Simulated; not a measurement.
## Monolayer T-TiS2, strain +1 %: surface electronic structure

Wanted: the bands by layer, the work function or ionisation potential, and valence spectra of monolayer T-TiS2, strain +1 %.

Main program and level: unnamed code; DFT, PBEsol, plane-wave PAW, scalar-relativistic; PAW set soft_1.

## Step 1: The structure

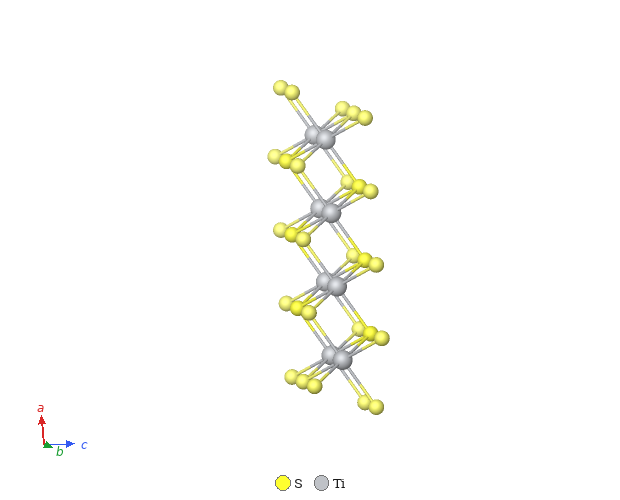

The cell as given, from the side, with the c axis across the page (sulfur yellow, titanium light grey). 3×1×1 cells are drawn. Some periodic images of atoms are drawn too.

The cell holds 3 atoms: 2 S and 1 Ti. Cell: a = 3.446 Å, b = 3.446 Å, c = 17.848 Å, α = 90.0°, β = 90.0°, γ = 120.0°. It derives from TiS2. How the cell was made: sheets cut from a layered crystal; 1 sheet; biaxial strain (%): 1. Regions: L1, 1 atom (1 S); L2, 1 atom (1 Ti); L3, 1 atom (1 S). Vacuum lies along c.

## Step 2: Relaxing the atoms

Levels and vacuum steps follow bond lengths, so the atoms are relaxed first. A dispersion term is on.

input.yaml

```yaml
crystal:
  lattice:
    - [3.44612, 0.0, 0.0]
    - [-1.72306, 2.9844274648, 0.0]
    - [0.0, 0.0, 17.8475]
  atoms:
    - { symbol: S, position: [0.333333333, 0.666666667, 0.579773077] }
    - { symbol: Ti, position: [0.0, 0.0, 0.5] }
    - { symbol: S, position: [0.666666667, 0.333333333, 0.420226923] }
kpoints:
  mp_grid: { grid: [6, 6, 1] }
scf:
  occupations: { method: fermi_dirac, width: 0.02 }
  n_extra_bands: 8
hamiltonian:
  xc: pbesol
  pseudopotentials: { kind: paw, paw: { folder: soft_1 }, xc_functional: pbe }
  dispersion: d3bj
output:
  forces: true
  write_potential: true
  volumetric_format: []
relax:
  f_tol: 0.03
  max_steps: 45
```

Launch:

```
$ dft run input.yaml --threads 4 --pin off --max-ram 11264MiB --backend cpu --events-out ev --progress --plain --runs-dir out
```

Numbers of over 12 decimals in the logs are rounded to 6 here.

The log of the run:

```text
scf.n_extra_bands = 8 over 12 filled bands (N_el = 24.0): the run solves 20 bands
Engine: dft, x86_64-unknown-linux-gnu
Pseudopotentials: kind: paw
Pseudopotential: S, paw, valence charge 6, recommended cutoff 420 eV (normal), soft_1/S.paw
Pseudopotential: Ti, paw, valence charge 12, recommended cutoff 420 eV (normal), soft_1/Ti.paw
Functional definition: PBEsol
  exchange = pbesol_x
  correlation = pbesol_c
Crystal: 3 atoms, lattice volume = 183.556 Å³
Basis set: ecut = 420 eV, 3551 PW (Γ), exchange–correlation on 48×48×240 points (8 copies of the dense FFT grid, shifted against one another)
Bands: 20, of which v1, the nominal top of the filled ones, is band 12 counted from 1 (11 counted from 0)
Symmetry: 12 space group operations
Space group: P-3m1 (ITA 164), of the structure as read, at distance tolerance 5.7e-5 Å
k-points: 7 of 36
Non-local potential: S, projectors of the file, l = 0: 2, l = 1: 2, l = 2: 1
Non-local potential: Ti, projectors of the file, l = 0: 3, l = 1: 2, l = 2: 3, l = 3: 1
PAW form: soft (Blöchl's): semilocal exchange-correlation on the pseudo side does not see the compensation charge
PAW frozen core: S, regenerated for the run's functional, and the local potential with it (the file was generated under x = pbe(κ = 0.804, μ = 0.219515), c = pbe(β = 0.066725))
PAW frozen core: Ti, regenerated for the run's functional, and the local potential with it (the file was generated under x = pbe(κ = 0.804, μ = 0.219515), c = pbe(β = 0.066725))
PAW one-centre angular grid: S, 110 points (default); XC on 64 Gauss nodes
PAW one-centre angular grid: Ti, 590 points (default); XC on 64 Gauss nodes
Initial density: superposition of atomic densities (neutral atoms: chi_scale 0, normalization atom)
Initial wavefunctions: pseudopotential atomic-orbital guess
Functional: x = pbesol(κ = 0.804, μ = 0.123457), c = pbesol(β = 0.046)
SCF iter   1: F=—  HF=-4249.191940 eV  |F-HF|=—  |Δ(HF+E_count)|=         —  Δρ=4.15e-2  dr2=4.09e0  ethr=3.10e-3  ⟨swp⟩=10.4  Hψ=1072  notcnv=0
preconditioner: auto → none  [insulator: Δε(μ)=1.074 eV  Ē_g=9.896 eV  σ=0.020 eV  W_gap=1.00  n_scr=10 (ndim 8)  ℏωp=11.0 eV  f_vac=0.628  D(μ)=0.00/eV (n_scr^D=0)  ε∞_Penn≈2.2]
SCF iter   2: F=—  HF=-4250.494827 eV  |F-HF|=—  |Δ(HF+E_count)|=    1.30e0  Δρ=9.88e-2  dr2=3.37e1  ethr=3.10e-3  ⟨swp⟩=4.1  Hψ=415  notcnv=0  defer=21  recentre
preconditioner: auto → LDOS  [insulator: Δε(μ)=0.178 eV  Ē_g=8.516 eV  σ=0.020 eV  W_gap=0.59  n_scr=10 (ndim 8)  ℏωp=11.0 eV  f_vac=0.638  D(μ)=5.46/eV (n_scr^D=42)  ε∞_Penn≈2.7  β→1.0]
SCF iter   3: F=—  HF=-4248.560862 eV  |F-HF|=—  |Δ(HF+E_count)|=    1.93e0  Δρ=2.66e-2  dr2=1.70e0  ethr=3.10e-3  ⟨swp⟩=3.6  Hψ=319  notcnv=0  defer=19
SCF iter   4: F=—  HF=-4248.201483 eV  |F-HF|=—  |Δ(HF+E_count)|=   3.59e-1  Δρ=3.72e-3  dr2=3.39e-2  ethr=3.10e-3  ⟨swp⟩=3.0  Hψ=291  notcnv=0  defer=21
SCF iter   5: F=—  HF=-4248.198026 eV  |F-HF|=—  |Δ(HF+E_count)|=   3.46e-3  Δρ=1.60e-3  dr2=6.88e-3  ethr=1.41e-4  ⟨swp⟩=2.9  Hψ=222  notcnv=0  defer=21
SCF iter   6: F=—  HF=-4248.197437 eV  |F-HF|=—  |Δ(HF+E_count)|=   5.89e-4  Δρ=3.26e-4  dr2=1.37e-4  ethr=2.87e-5  ⟨swp⟩=2.1  Hψ=189  notcnv=0  defer=21
SCF iter   7: F=—  HF=-4248.197406 eV  |F-HF|=—  |Δ(HF+E_count)|=   3.11e-5  Δρ=1.86e-4  dr2=5.81e-5  ethr=5.71e-7  ⟨swp⟩=2.4  Hψ=203  notcnv=0  defer=21
SCF iter   8: F=-4248.197390 eV  HF=-4248.197396 eV  |F-HF|=6.39e-6  |Δ(HF+E_count)|=   9.64e-6  Δρ=5.87e-5  dr2=8.32e-6  ethr=9.38e-8  ⟨swp⟩=11.7  Hψ=1082  notcnv=0
SCF 1 converged in 8 iterations: F = -4248.197390 eV  dr2 = 8.32e-6
  greatest PAW one-centre occupation: 0.998 electrons in one spin orbital (limit 2), on the Ti atom at site 1 (counted from 0), in its partial waves of l = 0
relax step   1: F+E_penalty+E_count = -4248.19738969 eV  Δ(F+E_penalty+E_count) = +0.000e0 eV  max|allowed force component| = 5.222e-1 eV/Å  Δτ_max = 0.0000 Å  (8 SCF iters, dr2 threshold 2.25e-5 eV, accepted)
Initial density: handed on by an earlier stage of this run
Initial wavefunctions: those handed on with the density
iter 1 solved again at ethr=9.34e-5 eV; its pass at ethr=3.10e-3 eV (dr2=2.24e-2 eV) is discarded
SCF iter   1: F=—  HF=-4248.225375 eV  |F-HF|=—  |Δ(HF+E_count)|=         —  Δρ=2.24e-3  dr2=2.49e-2  ethr=9.34e-5  ⟨swp⟩=2.1  Hψ=636  notcnv=0  defer=19
preconditioner: auto → LDOS  [insulator: Δε(μ)=0.147 eV  Ē_g=9.179 eV  σ=0.020 eV  W_gap=0.95  n_scr=10 (ndim 8)  ℏωp=11.0 eV  f_vac=0.649  D(μ)=0.33/eV (n_scr^D=2)  ε∞_Penn≈2.4  β→1.0]
SCF iter   2: F=—  HF=-4248.230554 eV  |F-HF|=—  |Δ(HF+E_count)|=   5.18e-3  Δρ=3.04e-3  dr2=5.75e-2  ethr=9.34e-5  ⟨swp⟩=4.0  Hψ=288  notcnv=0  defer=19  recentre
preconditioner: auto → none  [insulator: Δε(μ)=0.230 eV  Ē_g=9.234 eV  σ=0.020 eV  W_gap=0.99  n_scr=10 (ndim 8)  ℏωp=11.0 eV  f_vac=0.649  D(μ)=0.04/eV (n_scr^D=0)  ε∞_Penn≈2.4  β→0.5]
SCF iter   3: F=—  HF=-4248.221626 eV  |F-HF|=—  |Δ(HF+E_count)|=   8.93e-3  Δρ=5.63e-4  dr2=9.98e-4  ethr=9.34e-5  ⟨swp⟩=2.9  Hψ=217  notcnv=0  defer=19
SCF iter   4: F=—  HF=-4248.221500 eV  |F-HF|=—  |Δ(HF+E_count)|=   1.26e-4  Δρ=2.05e-4  dr2=1.34e-4  ethr=4.16e-6  ⟨swp⟩=2.0  Hψ=218  notcnv=0  defer=19
SCF iter   5: F=-4248.221490 eV  HF=-4248.221488 eV  |F-HF|=1.83e-6  |Δ(HF+E_count)|=   1.20e-5  Δρ=4.57e-5  dr2=3.19e-6  ethr=7.10e-8  ⟨swp⟩=12.0  Hψ=1082  notcnv=0
SCF 2 converged in 5 iterations: F = -4248.221490 eV  dr2 = 3.19e-6
relax step   2: F+E_penalty+E_count = -4248.22149008 eV  Δ(F+E_penalty+E_count) = -2.410e-2 eV  max|allowed force component| = 1.211e-1 eV/Å  Δτ_max = 0.0572 Å  (5 SCF iters, dr2 threshold 1.70e-5 eV, accepted)
SCF iter   1: F=—  HF=-4248.222899 eV  |F-HF|=—  |Δ(HF+E_count)|=         —  Δρ=4.94e-4  dr2=1.22e-3  ethr=3.34e-5  ⟨swp⟩=3.0  Hψ=362  notcnv=0  defer=19
preconditioner: auto → LDOS  [insulator: Δε(μ)=0.161 eV  Ē_g=9.156 eV  σ=0.020 eV  W_gap=0.96  n_scr=10 (ndim 8)  ℏωp=11.0 eV  f_vac=0.647  D(μ)=0.23/eV (n_scr^D=2)  ε∞_Penn≈2.4  β→1.0]
SCF iter   2: F=—  HF=-4248.223249 eV  |F-HF|=—  |Δ(HF+E_count)|=   3.50e-4  Δρ=8.65e-4  dr2=4.01e-3  ethr=5.08e-6  ⟨swp⟩=3.1  Hψ=312  notcnv=0  defer=19  recentre
SCF iter   3: F=—  HF=-4248.222719 eV  |F-HF|=—  |Δ(HF+E_count)|=   5.30e-4  Δρ=1.23e-4  dr2=6.00e-5  ethr=5.08e-6  ⟨swp⟩=2.0  Hψ=200  notcnv=0  defer=19
SCF iter   4: F=—  HF=-4248.222693 eV  |F-HF|=—  |Δ(HF+E_count)|=   2.57e-5  Δρ=1.99e-5  dr2=1.23e-6  ethr=2.50e-7  ⟨swp⟩=2.1  Hψ=184  notcnv=0  defer=19
SCF iter   5: F=-4248.222693 eV  HF=-4248.222693 eV  |F-HF|=3.60e-8  |Δ(HF+E_count)|=   1.15e-7  Δρ=4.34e-6  dr2=4.20e-8  ethr=3.82e-9  ⟨swp⟩=11.9  Hψ=922  notcnv=0
SCF 3 converged in 5 iterations: F = -4248.222693 eV  dr2 = 4.20e-8
relax step   3: F+E_penalty+E_count = -4248.22269335 eV  Δ(F+E_penalty+E_count) = -1.203e-3 eV  max|allowed force component| = 3.016e-3 eV/Å  Δτ_max = 0.0103 Å  (5 SCF iters, dr2 threshold 9.17e-7 eV, accepted)
iter 1 solved again at ethr=1.76e-10 eV; its pass at ethr=3.10e-3 eV (dr2=4.22e-8 eV) is discarded
SCF iter   1: F=—  HF=-4248.222665 eV  |F-HF|=—  |Δ(HF+E_count)|=         —  Δρ=4.24e-6  dr2=4.21e-8  ethr=1.76e-10  ⟨swp⟩=1.0  Hψ=448  notcnv=0  defer=19
preconditioner: auto → LDOS  [insulator: Δε(μ)=0.153 eV  Ē_g=9.155 eV  σ=0.020 eV  W_gap=0.96  n_scr=10 (ndim 8)  ℏωp=11.0 eV  f_vac=0.647  D(μ)=0.29/eV (n_scr^D=2)  ε∞_Penn≈2.4  β→1.0]
SCF iter   2: F=-4248.222693 eV  HF=-4248.222693 eV  |F-HF|=5.74e-8  |Δ(HF+E_count)|=   2.85e-5  Δρ=3.43e-6  dr2=7.06e-8  ethr=1.75e-10  ⟨swp⟩=11.3  Hψ=869  notcnv=0
SCF 4 converged in 2 iterations: F = -4248.222693 eV  dr2 = 7.06e-8
relax step   4: F+E_penalty+E_count = -4248.22269332 eV  Δ(F+E_penalty+E_count) = +3.310e-8 eV  max|allowed force component| = 2.827e-3 eV/Å  Δτ_max = 0.0000 Å  (2 SCF iters, accepted)
NSCF: frozen V_eff on 7 k-points
the band table was solved once a step of the walk had ended and its energy, with any forces and stress, was formed, with the checks that follow a solve (1320 applications of the Hamiltonian). They found nothing against the state; the energy, forces and stress were not computed again (output.eigenvalues in the input reference)
SCF converged after 2 iterations
Free energy (F): -4248.222693 eV
Harris-Foulkes:  -4248.222693 eV  (|F-HF|=5.74e-8)
Internal energy: -4248.222124 eV  (E = F + TS)
E sigma→0 (E₀):  -4248.222409 eV
Entropy (-TS):   -0.000569 eV (-0.190 meV/atom)
Fermi energy:    -1.571548 eV
--- Per-component energies (eV) ---
  E_band       = -439.500934
  E_kinetic    = 488.942608
  E_local      = -10587.289440  (includes V_loc(G=0)·N_el)
  E_nonlocal   = 129.387494
  E_hartree    = 5014.696126
  E_xc         = -291.056494
  E_vxc        = -309.785101  (∫ρ·V_xc dr)
  E_paw        = -2200.175982  (= ΣΔE_a)
  E_vpaw       = -190.166555  (= ΣTr[D̂ρ^β])
  E_aug_tail   = -0.000076  (compensation charges beyond the density's cutoff)
  E_ewald      = 3197.614832
  E_disp       = -0.604475  (pairwise vdW)
  E_core_change = 0.263283  (= ΣΔE_core)
  E_smearing   = -0.000569  (= −TS)
  E_closure    = -0.000000  (closes the sum)
  Σ components = -4248.222693   (vs F -4248.222693, Δ=0.00e0)
--- Forces (eV/Å), atoms counted from 1 ---
  atom   1  S     -0.00000000    -0.00000000    -0.00282680
  atom   2  Ti     0.00000000    -0.00000000     0.00000000
  atom   3  S     -0.00000000     0.00000000     0.00282680
  max |Σ_I F_I| component: 1.85e-17 eV/Å
--- Band table (eV; the first three rows and the last of 7) ---
  k-point 0: bands = [... 8 lower, -4.5528, -2.8604, -1.6436, -1.6436, -1.2543, -1.2543, -0.4514, 2.1095, ... 4 higher]
  k-point 1: bands = [... 8 lower, -4.4383, -3.4396, -2.5453, -2.4174, -1.0875, -0.4298, -0.0662, 1.3377, ... 4 higher]
  k-point 2: bands = [... 8 lower, -4.7683, -4.3410, -3.0768, -2.9152, -1.3612, -0.1792, 0.1369, 1.7355, ... 4 higher]
  k-point 6: bands = [... 8 lower, -5.6595, -4.1709, -3.9313, -3.9313, -0.6752, -0.0356, -0.0356, 1.6154, ... 4 higher]
--- Relaxed structure (4 steps of the walk, 4 accepted, 0 SCFs on fresh bases) ---
  F+E_penalty+E_count = -4248.22269332 eV   max|allowed force component| = 2.827e-3 eV/Å
  atoms:
    - { symbol: S, position: [0.333333, 0.666667, 0.577142] }
    - { symbol: Ti, position: [0, 0, 0.5] }
    - { symbol: S, position: [0.666667, 0.333333, 0.422858] }
```

Elapsed: 2.4 s, on 4 threads of Intel Xeon Platinum 8259CL at 2.50GHz (Skylake/Cascade Lake), shared host; peak memory 0.67 GiB; 7.5 s of CPU time.

Relaxation path:

```csv
step,energy less that of the first step (eV),largest force component (eV/Å)
1,0.0000,0.5222
2,-0.0241,0.1211
3,-0.0253,0.0030
4,-0.0253,0.0028
```

The run keeps the 12 symmetry operations that it works with, so distortions that break them were not tested.

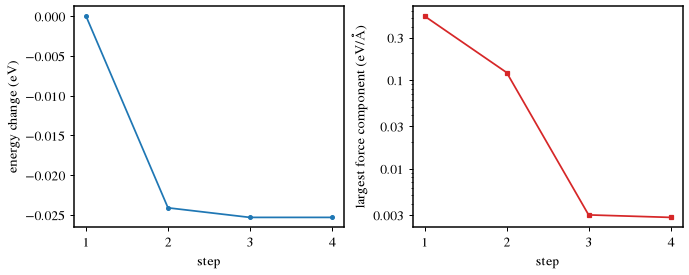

Energy and largest force along the relaxation.

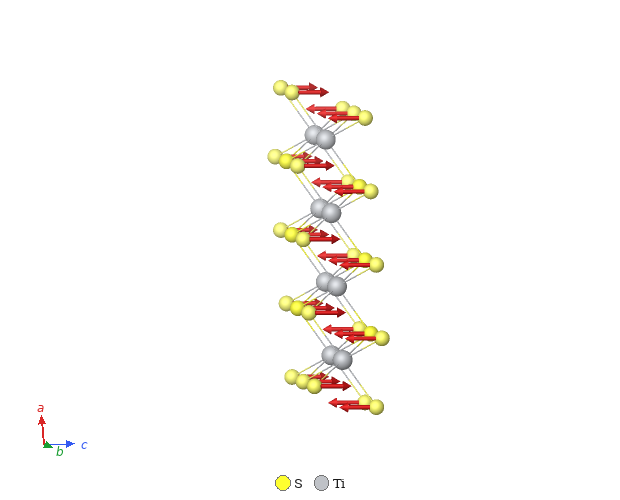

Displacements in the relaxation, exaggerated; the longest in the cell stands for 0.05 Å. 3×1×1 cells are drawn. Some periodic images of atoms are drawn too.

The atoms that moved most (Å):

```csv
atom,dx,dy,dz,length
S1,0.000,0.000,-0.047,0.047
S3,0.000,0.000,0.047,0.047
```

Final coordinates:

```cif
data_structure
_symmetry_space_group_name_H-M 'P 1'
_symmetry_Int_Tables_number 1
_cell_length_a 3.4461
_cell_length_b 3.4461
_cell_length_c 17.8475
_cell_angle_alpha 90.000
_cell_angle_beta 90.000
_cell_angle_gamma 120.000
_cell_volume 183.56
loop_
_atom_site_label
_atom_site_type_symbol
_atom_site_fract_x
_atom_site_fract_y
_atom_site_fract_z
_atom_site_occupancy
S1 S 0.33333 0.66667 0.57714 1
Ti2 Ti 0.00000 0.00000 0.50000 1
S3 S 0.66667 0.33333 0.42286 1
```

A gap read on the k-mesh alone can miss the band edges.

Numbers from this step:

| Property | Result |
| --- | --- |
| free energy | -4248.2227 eV |
| energy at zero smearing | -4248.2224 eV |
| smearing term TS | 5.69e-4 eV |
| Fermi energy | -1.572 eV |
| symmetry operations | 12 |
| gap on the k-mesh | 0.1525 eV |
| ionisation potential, upper face | 5.880 eV |
| upper vacuum level less the lowest empty level (Kohn–Sham affinity) | 5.727 eV |
| ionisation potential, lower face | 5.880 eV |

The relaxation ends 8.4 meV an atom lower, with a largest force component of 0.0028 eV/Å.

[end of part 1 of 2]

[Logs are printed without paths, hosts, clocks, repeated set-up lines and the standing remarks that a program may print on its own settings, such as how far it seeks lower states.]

[Hosts, paths, dates, database ids (printed as entryN), source tags and the programs' standing remarks are cut or masked in the printed files.]

[Maps of the electrostatic potential energy from the program leave out the sawtooth potential of an applied field or a dipole correction, so their vacuum need not be flat; work functions include it.]
